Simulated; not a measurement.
**Te_N in AlN (F-43m), charge +1**

One charge state (+1) of a substitutional impurity in AlN (F-43m), run in a cell of 54 host atoms with 1 N taken out and 1 Te put in.

Calculated with an electronic-structure code; plane-wave PAW DFT, r2SCAN; relaxation and single points of a defect supercell at fixed charge in a uniform background.

### Step 1. The starting structure

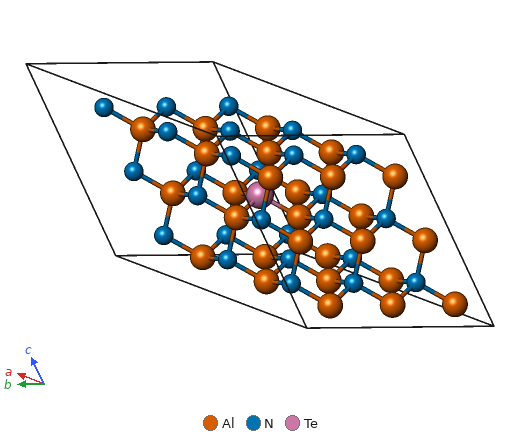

The cell as given, from a free direction (aluminium orange, nitrogen blue, tellurium pink).

The cell holds 54 atoms: 27 Al, 26 N and 1 Te. Cell: a = 9.269 Å, b = 9.269 Å, c = 9.269 Å, α = 60.0°, β = 60.0°, γ = 60.0°. It derives from AlN (space group F-43m). Nearest the centre at fractional (0.417, 0.417, 0.417): Te28 at 0.00 Å, Al29 at 1.89 Å, Al45 at 1.89 Å, Al33 at 1.89 Å, Al27 at 1.89 Å, N30 at 3.09 Å, N24 at 3.09 Å, N12 at 3.09 Å. The cell carries charge +1.

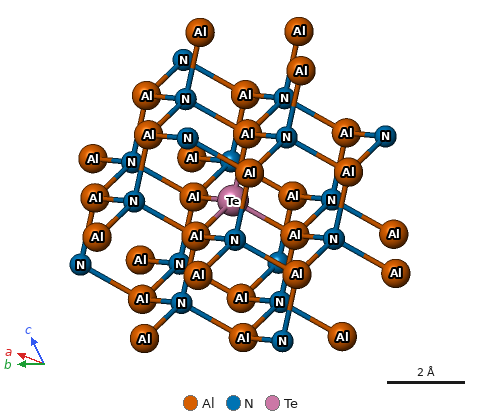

The atoms within 5 Å of the centre.

As a file:

```xyz
54
Lattice="0.0000 6.5542 6.5542 6.5542 0.0000 6.5542 6.5542 6.5542 0.0000" Properties=species:S:1:pos:R:3 pbc="T T T"
Al    0.0000    0.0000    0.0000
N     1.0924    1.0924    1.0924
Al    2.1847    2.1847    0.0000
N     3.2771    3.2771    1.0924
Al    4.3695    4.3695    0.0000
N     5.4618    5.4618    1.0924
Al    2.1847    0.0000    2.1847
N     3.2771    1.0924    3.2771
Al    4.3695    2.1847    2.1847
N     5.4618    3.2771    3.2771
Al    6.5542    4.3695    2.1847
N     7.6466    5.4618    3.2771
Al    4.3695    0.0000    4.3695
N     5.4618    1.0924    5.4618
Al    6.5542    2.1847    4.3695
N     7.6466    3.2771    5.4618
Al    8.7389    4.3695    4.3695
N     9.8313    5.4618    5.4618
Al    0.0000    2.1847    2.1847
N     1.0924    3.2771    3.2771
Al    2.1847    4.3695    2.1847
N     3.2771    5.4618    3.2771
Al    4.3695    6.5542    2.1847
N     5.4618    7.6466    3.2771
Al    2.1847    2.1847    4.3695
N     3.2771    3.2771    5.4618
Al    4.3695    4.3695    4.3695
Te    5.4618    5.4618    5.4618
Al    6.5542    6.5542    4.3695
N     7.6466    7.6466    5.4618
Al    4.3695    2.1847    6.5542
N     5.4618    3.2771    7.6466
Al    6.5542    4.3695    6.5542
N     7.6466    5.4618    7.6466
Al    8.7389    6.5542    6.5542
N     9.8313    7.6466    7.6466
Al    0.0000    4.3695    4.3695
N     1.0924    5.4618    5.4618
Al    2.1847    6.5542    4.3695
N     3.2771    7.6466    5.4618
Al    4.3695    8.7389    4.3695
N     5.4618    9.8313    5.4618
Al    2.1847    4.3695    6.5542
N     3.2771    5.4618    7.6466
Al    4.3695    6.5542    6.5542
N     5.4618    7.6466    7.6466
Al    6.5542    8.7389    6.5542
N     7.6466    9.8313    7.6466
Al    4.3695    4.3695    8.7389
N     5.4618    5.4618    9.8313
Al    6.5542    6.5542    8.7389
N     7.6466    7.6466    9.8313
Al    8.7389    8.7389    8.7389
N     9.8313    9.8313    9.8313
```

Screening for the image-charge correction: ε∞ = 4.64, ε0 = 8.51, computed on the host (DFPT, PBEsol, on the r2SCAN cell), and a cell off the functional's own equilibrium shifts the ionic part.

The cell's shortest repeat is 9.3 Å.

### Step 2. Relaxation, r2SCAN

Random displacements of about 0.05 Å break the site symmetry at the start, so that the relaxation can reach a distorted minimum if there is one. Forces are taken at one point at (¼, ¼, ¼). The cell holds 1 electron fewer than the neutral one, with a uniform background that keeps it neutral on the whole.

Contents of qp1.relax/input.yaml:

```yaml
crystal:
  lattice:
    - [0.0, 2.18472995, 2.18472995]
    - [2.18472995, 0.0, 2.18472995]
    - [2.18472995, 2.18472995, 0.0]
  atoms:
    - { symbol: Al, position: [0.0, 0.0, 0.0] }
    - { symbol: "N", position: [0.25, 0.25, 0.25] }
  supercell: [3, 3, 3]
  defects: [{ substitution: { at: 27, symbol: Te } }]
total_charge: 1
basis:
  ecutwfc: 500
  xc_grid: 2
hamiltonian:
  xc: r2scan
  pseudopotentials: { kind: paw, paw: { folder: soft_1 } }
kpoints:
  mp_grid: { grid: [1, 1, 1], shift: [0.25, 0.25, 0.25] }
scf:
  occupations: { method: fixed }
  max_iter: 100
output:
  forces: true
  charged_corrections: { epsilon: 4.64, static_epsilon: 8.51 }
relax:
  f_tol: 0.02
  max_steps: 80
  random_displacement: { amplitude: 0.05, seed: 6510 }
checkpoint:
  write: "../qp1.relax.run"
  compress: false
  write_wavefunctions: true
  write_every: 100000
```

Run with:

```console
$ dft run input.yaml --threads 4 --pin off --max-ram 7536MiB --backend cpu --events-out ev --progress --plain --runs-dir out
```

Numbers of over 12 decimals in the logs are rounded to 6 here.

The log of the run:

```text
[... repeated set-up lines and file paths are left out, and long positions are rounded to six places ...]
Engine: dft, x86_64-unknown-linux-gnu
Pseudopotentials: kind: paw
Pseudopotential: Al, paw, valence charge 3, recommended cutoff 500 eV (meta_gga), soft_1/Al.paw
Pseudopotential: N, paw, valence charge 5, recommended cutoff 500 eV (meta_gga), soft_1/N.paw
Pseudopotential: Te, paw, valence charge 16, recommended cutoff 500 eV (meta_gga), soft_1/Te.paw
Functional definition: r2SCAN
  parameter k0 = 0.174
  parameter k1 = 0.065
  parameter a1 = 4.9479
  exchange = r2scan_x(k0 = k0, k1 = k1, a1 = a1)
  correlation = r2scan_c
Crystal: 54 atoms, lattice volume = 563.102 Å³
Basis set: ecut = 500 eV, 14331 PW (Γ), exchange–correlation on 144×144×144 points (8 copies of the dense FFT grid, shifted against one another)
Bands: 167, of which v1, the nominal top of the filled ones, is band 113 counted from 1 (112 counted from 0)
Symmetry: 1 space group operations
k-points: 1
Non-local potential: Al, projectors of the file, l = 0: 2, l = 1: 2, l = 2: 1
Non-local potential: N, projectors of the file, l = 0: 2, l = 1: 2, l = 2: 1
Non-local potential: Te, projectors of the file, l = 0: 2, l = 1: 2, l = 2: 2, l = 3: 1
PAW form: soft (Blöchl's): semilocal exchange-correlation on the pseudo side does not see the compensation charge
PAW frozen core: Al, regenerated for the run's functional (the file was generated under x = pbe(κ = 0.804, μ = 0.219515), c = pbe(β = 0.066725))
PAW frozen core: N, regenerated for the run's functional (the file was generated under x = pbe(κ = 0.804, μ = 0.219515), c = pbe(β = 0.066725))
PAW frozen core: Te, regenerated for the run's functional (the file was generated under x = pbe(κ = 0.804, μ = 0.219515), c = pbe(β = 0.066725))
PAW one-centre angular grid: Al, 302 points (default); XC on 160 Gauss nodes
PAW one-centre angular grid: N, 302 points (default); XC on 160 Gauss nodes
PAW one-centre angular grid: Te, 590 points (default); XC on 160 Gauss nodes
Initial density: superposition of atomic densities (chi_scale 0.1, normalization cell, long waves kept (reshape's long-wave potential 0.37 eV rms))
Initial wavefunctions: pseudopotential atomic-orbital guess
Functional: x = r2scan, c = r2scan; τ floored in thin density (d = 2e-4 eV/Å³)
SCF iter   1: F=—  HF=-31687.938027 eV  |F-HF|=—  |Δ(HF+E_count)|=         —  Δρ=1.37e-1  dr2=1.30e2  dr2_τ=1.45e1  ethr=3.10e-3  ⟨swp⟩=6.0  Hψ=586  notcnv=0  defer=51
preconditioner: auto → Resta (q_TF=auto, 2.343 Å⁻¹)  ε∞=3.3  [insulator: Δε(μ)=4.464 eV  Ē_g=15.223 eV  n_scr=112 (ndim 8)  ℏωp=23.0 eV  f_vac=0.000  ε∞_Penn≈3.3]
SCF iter   2: F=—  HF=-31656.211680 eV  |F-HF|=—  |Δ(HF+E_count)|=    3.17e1  Δρ=4.84e-2  dr2=1.04e1  dr2_τ=2.81e0  ethr=3.10e-3  ⟨swp⟩=4.0  Hψ=376  notcnv=0  defer=52
SCF iter   3: F=—  HF=-31658.297770 eV  |F-HF|=—  |Δ(HF+E_count)|=    2.09e0  Δρ=2.41e-2  dr2=2.32e0  dr2_τ=1.24e-1  ethr=3.10e-3  ⟨swp⟩=4.0  Hψ=294  notcnv=0  defer=52
SCF iter   4: F=—  HF=-31658.515675 eV  |F-HF|=—  |Δ(HF+E_count)|=   2.18e-1  Δρ=2.93e-3  dr2=3.48e-2  dr2_τ=5.17e-3  ethr=1.03e-3  ⟨swp⟩=3.0  Hψ=207  notcnv=0  defer=52
SCF iter   5: F=—  HF=-31658.519441 eV  |F-HF|=—  |Δ(HF+E_count)|=   3.77e-3  Δρ=1.13e-3  dr2=6.66e-3  dr2_τ=1.09e-3  ethr=1.54e-5  ⟨swp⟩=3.0  Hψ=292  notcnv=0  defer=52
SCF iter   6: F=—  HF=-31658.518539 eV  |F-HF|=—  |Δ(HF+E_count)|=   9.02e-4  Δρ=3.19e-4  dr2=5.28e-4  dr2_τ=5.79e-5  ethr=2.95e-6  ⟨swp⟩=2.0  Hψ=221  notcnv=0  defer=52
SCF iter   7: F=—  HF=-31658.518644 eV  |F-HF|=—  |Δ(HF+E_count)|=   1.05e-4  Δρ=6.93e-5  dr2=2.50e-5  dr2_τ=2.08e-6  ethr=2.34e-7  ⟨swp⟩=2.0  Hψ=237  notcnv=0  defer=52
SCF iter   8: F=-31658.518647 eV  HF=-31658.518648 eV  |F-HF|=8.13e-7  |Δ(HF+E_count)|=   3.74e-6  Δρ=2.23e-5  dr2=2.44e-6  dr2_τ=3.61e-7  ethr=4.42e-9  ⟨swp⟩=4.0  Hψ=505  notcnv=0
SCF 1 converged in 8 iterations: F = -31658.518647 eV  dr2 = 2.44e-6
  greatest PAW one-centre occupation: 0.999 electrons in one spin orbital (limit 2), on the Te atom at site 27 (counted from 0), in its partial waves of l = 2
relax step   1: F+E_penalty+E_count = -31658.51864697 eV  Δ(F+E_penalty+E_count) = +0.000e0 eV  max|allowed force component| = 1.414e1 eV/Å  Δτ_max = 0.0000 Å  (8 SCF iters, dr2 threshold 1.00e-5 eV, accepted)
[... the SCF cycles and remarks between the steps are left out from here to the last step ...]
relax step   2: F+E_penalty+E_count = -31670.86723654 eV  Δ(F+E_penalty+E_count) = -1.235e1 eV  max|allowed force component| = 6.116e0 eV/Å  Δτ_max = 0.1950 Å  (5 SCF iters, dr2 threshold 1.00e-4 eV, accepted)
relax step   3: F+E_penalty+E_count = -31675.91480449 eV  Δ(F+E_penalty+E_count) = -5.048e0 eV  max|allowed force component| = 1.511e0 eV/Å  Δτ_max = 0.2000 Å  (6 SCF iters, dr2 threshold 1.00e-4 eV, accepted)
relax step   4: F+E_penalty+E_count = -31676.28660169 eV  Δ(F+E_penalty+E_count) = -3.718e-1 eV  max|allowed force component| = 4.052e-1 eV/Å  Δτ_max = 0.0923 Å  (5 SCF iters, dr2 threshold 1.00e-4 eV, accepted)
relax step   5: F+E_penalty+E_count = -31676.23409057 eV  Δ(F+E_penalty+E_count) = +5.251e-2 eV  max|allowed force component| = 8.458e-1 eV/Å  Δτ_max = 0.0381 Å  (6 SCF iters, dr2 threshold 1.03e-5 eV, rejected (line search))
relax step   6: F+E_penalty+E_count = -31676.32828722 eV  Δ(F+E_penalty+E_count) = -4.169e-2 eV  max|allowed force component| = 1.629e-1 eV/Å  Δτ_max = 0.0190 Å  (7 SCF iters, accepted)
relax step   7: F+E_penalty+E_count = -31676.33316683 eV  Δ(F+E_penalty+E_count) = -4.880e-3 eV  max|allowed force component| = 4.496e-2 eV/Å  Δτ_max = 0.0071 Å  (5 SCF iters, dr2 threshold 1.91e-6 eV, accepted)
SCF iter   1: F=—  HF=-31676.333835 eV  |F-HF|=—  |Δ(HF+E_count)|=         —  Δρ=1.54e-4  dr2=2.51e-4  dr2_τ=4.87e-4  ethr=5.18e-7  ⟨swp⟩=4.0  Hψ=329  notcnv=0  defer=51
SCF iter   2: F=—  HF=-31676.333752 eV  |F-HF|=—  |Δ(HF+E_count)|=   8.23e-5  Δρ=7.43e-5  dr2=4.76e-5  dr2_τ=7.21e-7  ethr=1.11e-7  ⟨swp⟩=2.0  Hψ=257  notcnv=0  defer=50
SCF iter   3: F=—  HF=-31676.333519 eV  |F-HF|=—  |Δ(HF+E_count)|=   2.34e-4  Δρ=1.48e-5  dr2=1.01e-6  dr2_τ=2.33e-7  ethr=2.10e-8  ⟨swp⟩=2.0  Hψ=198  notcnv=0  defer=50
SCF iter   4: F=—  HF=-31676.333518 eV  |F-HF|=—  |Δ(HF+E_count)|=   9.81e-9  Δρ=5.88e-6  dr2=1.62e-7  dr2_τ=1.60e-8  ethr=4.42e-11  ⟨swp⟩=4.0  Hψ=505  notcnv=0
SCF iter   5: F=-31676.333519 eV  HF=-31676.333519 eV  |F-HF|=1.35e-9  |Δ(HF+E_count)|=   2.78e-8  Δρ=1.84e-6  dr2=2.01e-8  dr2_τ=8.29e-10  ethr=4.42e-11  ⟨swp⟩=4.0  Hψ=398  notcnv=0
SCF 8 converged in 5 iterations: F = -31676.333519 eV  dr2 = 2.01e-8
relax step   8: F+E_penalty+E_count = -31676.33351852 eV  Δ(F+E_penalty+E_count) = -3.517e-4 eV  max|allowed force component| = 4.156e-3 eV/Å  Δτ_max = 0.0017 Å  (5 SCF iters, accepted)
NSCF: frozen V_eff on 1 k-points
the band table was solved once a step of the walk had ended and its energy, with any forces and stress, was formed, with the checks that follow a solve (993 applications of the Hamiltonian). They found nothing against the state; [...]
iter 1 solved again at ethr=8.88e-12 eV; its pass at ethr=3.10e-3 eV (dr2=2.01e-8 eV) is discarded
SCF iter   1: F=—  HF=-31676.333519 eV  |F-HF|=—  |Δ(HF+E_count)|=         —  Δρ=1.84e-6  dr2=2.01e-8  dr2_τ=8.26e-10  ethr=8.88e-12  ⟨swp⟩=1.0  Hψ=467  notcnv=0
SCF iter   2: F=-31676.333519 eV  HF=-31676.333519 eV  |F-HF|=5.20e-10  |Δ(HF+E_count)|=  6.73e-10  Δρ=1.13e-6  dr2=7.48e-9  dr2_τ=1.47e-10  ethr=8.88e-12  ⟨swp⟩=3.0  Hψ=366  notcnv=0
SCF 9 converged in 2 iterations: F = -31676.333519 eV  dr2 = 7.48e-9
NSCF: frozen V_eff on 1 k-points
the band table was solved once a step of the walk had ended and its energy, with any forces and stress, was formed, with the checks that follow a solve (653 applications of the Hamiltonian). They found nothing against the state; [...]
SCF converged after 2 iterations
Free energy (F): -31676.333519 eV
Harris-Foulkes:  -31676.333519 eV  (|F-HF|=5.20e-10)
Internal energy: -31676.333519 eV  (E = F + TS)
E sigma→0 (E₀):  -31676.333519 eV
Fermi energy:    8.118383 eV
--- Per-component energies (eV) ---
  E_band       = 157.664678
  E_kinetic    = 4332.532602
  E_local      = -7191.025774  (includes V_loc(G=0)·N_el)
  E_nonlocal   = 1218.291319
  E_hartree    = 2951.767607
  E_xc         = -2655.496398
  E_vxc        = -3208.327746  (∫ρ·V_xc dr)
  E_paw        = -20910.926239  (= ΣΔE_a)
  E_vpaw       = -1067.996511  (= ΣTr[D̂ρ^β])
  E_aug_tail   = -0.000129  (compensation charges beyond the density's cutoff)
  E_vtau       = 170.656020  (kinetic-family band-sum trace: ∫τ·v_τ [+ j·A + Jᵃ·Aᵃ] dr)
  E_ewald      = -9419.369776
  E_core_change = -2.106730  (= ΣΔE_core)
  E_smearing   = -0.000000  (= −TS)
  E_closure    = -0.000000  (closes the sum)
  E_deformation_potential = 17.815074  (in the stress; not in F)
  Σ components = -31676.333519   (vs F -31676.333519, Δ=0.00e0)
--- Forces (eV/Å), atoms counted from 1 ---
  atom   1  Al     0.00209548     0.00144247     0.00222915
  atom   2  N     -0.00279347    -0.00389985    -0.00236141
  [... 9 atoms left out ...]
  atom  12  N      0.00015907     0.00001571     0.00082372
  [... 3 atoms left out ...]
  atom  16  N     -0.00048323     0.00092745     0.00103348
  [... 10 atoms left out ...]
  atom  27  Al     0.00139422     0.00201811     0.00095212
  atom  28  Te    -0.00006466    -0.00064914    -0.00241950
  atom  29  Al     0.00002378    -0.00010130    -0.00070758
  atom  30  N     -0.00110770    -0.00055168    -0.00265695
  [... 2 atoms left out ...]
  atom  33  Al    -0.00006152    -0.00085745     0.00069339
  atom  34  N     -0.00075784    -0.00250792    -0.00086328
  [... 10 atoms left out ...]
  atom  45  Al    -0.00063020     0.00108502     0.00261449
  atom  46  N     -0.00340967    -0.00110532    -0.00137522
  [... 8 atoms left out ...]
  max |Σ_I F_I| component: 4.60e-3 eV/Å
--- Charged-cell corrections in eV (Makov–Payne, q = +1.000 e, ε = 8.510) ---
  F (periodic)     = -31676.333519  (uncorrected; the corrections below are reported, never added to it)
  E_corr1          = +0.295917  (monopole, q²α_M/2εL)
  F Makov-Payne    = -31676.037602  (F + E_corr1; no measured alignment; for a localised charge, not one spread in a band: unchecked)
  no potential alignment in this run, which stands beside a crystal: run the host's input off dft write-host-input, and read the two finished runs by dft place-levels (neither reads a slab, a wire or a sheet, whose cell leaves a vacuum)
--- Band table (eV) ---
  k-point 0: bands = ["-27.7104", "-27.7027", "-27.7027", "-27.6588", [... 159 left out ...] "18.8327", "19.0022", "19.0603", "19.0605"]
--- Relaxed structure (8 steps of the walk, 7 accepted, 0 SCFs on fresh bases) ---
  F+E_penalty+E_count = -31676.33351852 eV   max|allowed force component| = 4.156e-3 eV/Å
  atoms:
    - { symbol: Al, position: [-0.000456, 0.000399, -0.000497] }
    - { symbol: N, position: [0.083619, 0.084497, 0.083589] }
    [... 9 atoms left out ...]
    - { symbol: N, position: [0.075750, 0.417880, 0.756887] }
    [... 3 atoms left out ...]
    - { symbol: N, position: [0.075729, 0.757806, 0.416977] }
    [... 10 atoms left out ...]
    - { symbol: Al, position: [0.313497, 0.314380, 0.313451] }
    - { symbol: Te, position: [0.416305, 0.417201, 0.416259] }
    - { symbol: Al, position: [0.313895, 0.314757, 0.724309] }
    - { symbol: N, position: [0.417129, 0.418001, 0.756690] }
    [... 2 atoms left out ...]
    - { symbol: Al, position: [0.313872, 0.725242, 0.313841] }
    - { symbol: N, position: [0.417113, 0.757634, 0.417067] }
    [... 10 atoms left out ...]
    - { symbol: Al, position: [0.724338, 0.314745, 0.313856] }
    - { symbol: N, position: [0.756740, 0.417996, 0.417075] }
    [... 8 atoms left out ...]
```

Run time: 99 s. Hardware: 4 threads of Intel Xeon Platinum 8259CL at 2.50GHz (Skylake/Cascade Lake), shared host; peak memory 1.3 GiB.

Relaxation path:

| step | energy less that of the first step (eV) | largest force component (eV/Å) |
| --- | --- | --- |
| 1 | 0.0000 | 14.1394 |
| 2 | -12.3486 | 6.1155 |
| 3 | -17.3962 | 1.5109 |
| 4 | -17.7680 | 0.4052 |
| 5 | -17.7154 | 0.8458 |
| 6 | -17.8096 | 0.1629 |
| 7 | -17.8145 | 0.0450 |
| 8 | -17.8149 | 0.0042 |

Relaxation step 5 was tried and not accepted.

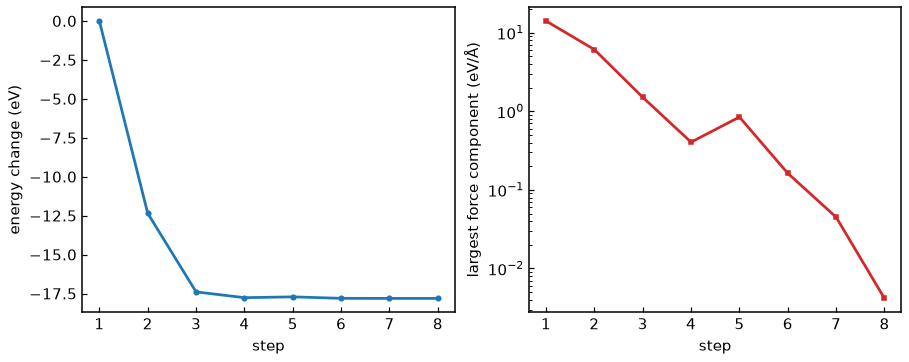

Energy and largest force along the relaxation.

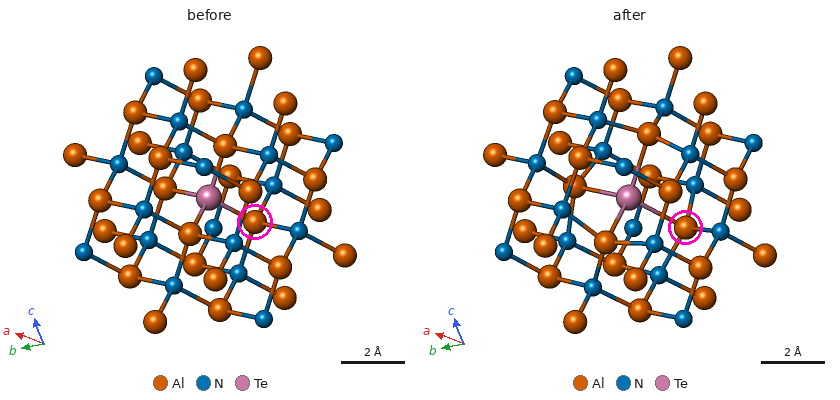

Before and after: the atoms that start within 5 Å of the centre. Al27, which moves most, is ringed if it is among them.

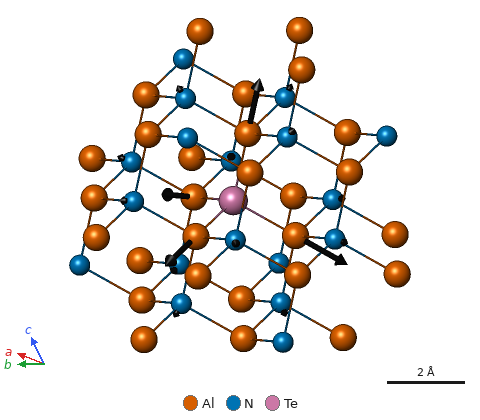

Displacements in the relaxation from the typed sites near the centre, exaggerated, the mean shift taken out; the longest in the cell stands for 0.45 Å.

The atoms that moved most (Å, from the sites as typed, ahead of the random displacement, the mean shift of all atoms taken out):

| atom | dx | dy | dz | length |
| --- | --- | --- | --- | --- |
| Al27 | -0.258 | -0.258 | -0.258 | 0.447 |
| Al33 | 0.252 | -0.253 | 0.252 | 0.438 |
| Al29 | 0.252 | 0.252 | -0.253 | 0.438 |
| Al45 | -0.253 | 0.252 | 0.252 | 0.437 |
| N34 | 0.049 | 0.007 | 0.049 | 0.070 |
| N30 | 0.049 | 0.049 | 0.008 | 0.069 |
| N46 | 0.008 | 0.049 | 0.049 | 0.069 |
| N32 | -0.003 | -0.046 | 0.049 | 0.067 |

The largest force component ends at 0.0042 eV/Å, within the tolerance of 0.02 eV/Å. The energy fell by 17.81 eV, counted from the randomly displaced start.

Neighbours of Te28 at the end:

| atom | distance (Å) |
| --- | --- |
| Al45 | 2.331 |
| Al33 | 2.331 |
| Al29 | 2.331 |
| Al27 | 2.334 |
| N26 | 3.151 |
| N10 | 3.151 |
| N22 | 3.151 |
| N44 | 3.157 |
| N16 | 3.157 |
| N32 | 3.157 |
| N12 | 3.157 |
| N24 | 3.157 |
| N40 | 3.157 |
| N46 | 3.163 |
| N34 | 3.163 |
| N30 | 3.163 |

(Part 1 of 2 ends here.)

[Logs are printed without paths, hosts, clocks, repeated set-up lines and the standing remarks that a program may print on its own settings, such as how far it seeks lower states.]

[Hosts, paths, dates, database ids (printed as entryN), source tags and the programs' standing remarks are cut or masked in the printed files.]

[A defect's name tells the site on which it was built; relaxed atoms can leave that site.]

[For some hosts the program warned that the k-mesh of the response run may be too coarse for force constants and the static dielectric constant; such warnings are not shown here.]
